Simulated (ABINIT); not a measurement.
## AlN: shift of the fundamental gap against temperature, fitted and tested on a withheld row

System: AlN, 1 Al and 1 N in the cell, space group Fm-3m. Cell as run: a = 2.831, b = 2.831, c = 2.831 Å, angles 60.0, 60.0, 60.0°, 2 atoms. From the study “AlN: electron–phonon self-energy of the band edges in ABINIT”.

Method: DFT LDA, scalar-relativistic, plane waves, PseudoDojo norm-conserving pseudopotentials (ABINIT 10.8.3). Settings shared by all rows: cutoff 42 Ha, 32×32×32 k-mesh, fixed occupations, 4×4×4 q-mesh, fine mesh 32×32×32, 14 bands, sternheimer 1, zcut 0.01 eV, froehlich correction on. The Fröhlich pole makes the plain sum converge as a + b/N at large N. The last two meshes, N = 24 and 32, extrapolate to a = -348 meV, against -351 meV with the analytic term on the densest mesh; coarser meshes do not yet follow the law. Without the analytic Fröhlich term at the zone centre the densest mesh gives -288 meV against -351 meV with it. The difference is the size of the analytic term on this mesh.

Non-adiabatic Allen-Heine-Cardona theory, fixed cell.

The table, with one value held back:

```tsv
temperature (K)	shift of the fundamental gap (meV)
0	-351
100	?
200	-361
300	-375
400	-397
500	-422
600	-450
700	-480
800	-511
```

**Question.** Fit the rows given and predict the shift of the fundamental gap at temperature = 100 K.

**Law.** In a one-oscillator model the gap shift follows the Bose–Einstein number n = 1/(exp(Θ/T) − 1). A scan over Θ on the fitted rows gives the least misfit at Θ = 750 K, and the rest is a straight line in n. In symbols, ΔE = c0 + c1 n, with shift of the fundamental gap in meV.

**Fit.** Least squares on 8 rows: the means are 0.268505 for n and -418.375 for the value; the sums about the means are Sxx = 0.394074 and Sxy = -96.332. So c1 = Sxy/Sxx = -244.45 and c0 = -418.375 − c1 × 0.268505 = -352.74.

```tsv
temperature (K)	n	computed	fit	computed − fit
0	0	-351	-352.7	1.7
200	0.024084	-361	-358.6	-2.4
300	0.089425	-375	-374.6	-0.4
400	0.18113	-397	-397.0	0.0
500	0.28722	-422	-423.0	1.0
600	0.40155	-450	-450.9	0.9
700	0.52096	-480	-480.1	0.1
800	0.64367	-511	-510.1	-0.9
```

An adiabatic single oscillator would have c0 = c1/2 = -122 meV; the fit has c0 = -353 meV. The two need not agree: several modes take part, and in a polar crystal a non-adiabatic part adds to the shift at all temperatures.

**Prediction.** At temperature = 100 K, n = 5.534e-4, so the law predicts -352.9 meV. The computed value is -353 meV, within one unit of its last digit of the prediction. The row lies between fitted rows, so this is an interpolation. The miss is of the size of the rounding of the printed values.

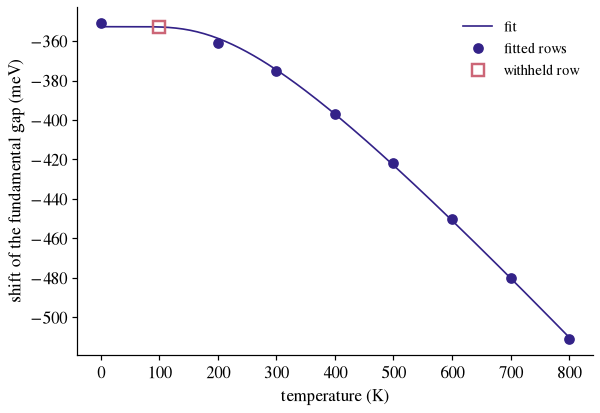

The rows, the fitted law and the withheld row.

Measured cost of this study's runs, whether or not they are used above (ABINIT, LDA, AlN, 2 atoms, cutoff 42 Ha, q-mesh 4×4×4), all on 5 MPI ranks of Intel Xeon at 2.80GHz (Skylake/Cascade Lake), shared host:

| run | k-mesh | dense mesh | wall time |
| --- | --- | --- | --- |
| phonons and first-order potentials by linear response | 8×8×8 | – | 14 min |
| electron-phonon self-energy | 32×32×32 | 32×32×32 | 2.7 min |

Each time is that of one step. Some steps read the files of earlier runs, which need not all be listed here.

[Launcher and loader lines and one remark on files are left out of these logs.]

[Logs are printed without paths, hosts, clocks, repeated set-up lines and the standing remarks that a program may print on its own settings, such as how far it seeks lower states.]

[Hosts, paths, dates, database ids (printed as entryN), source tags and the programs' standing remarks are cut or masked in the printed files.]
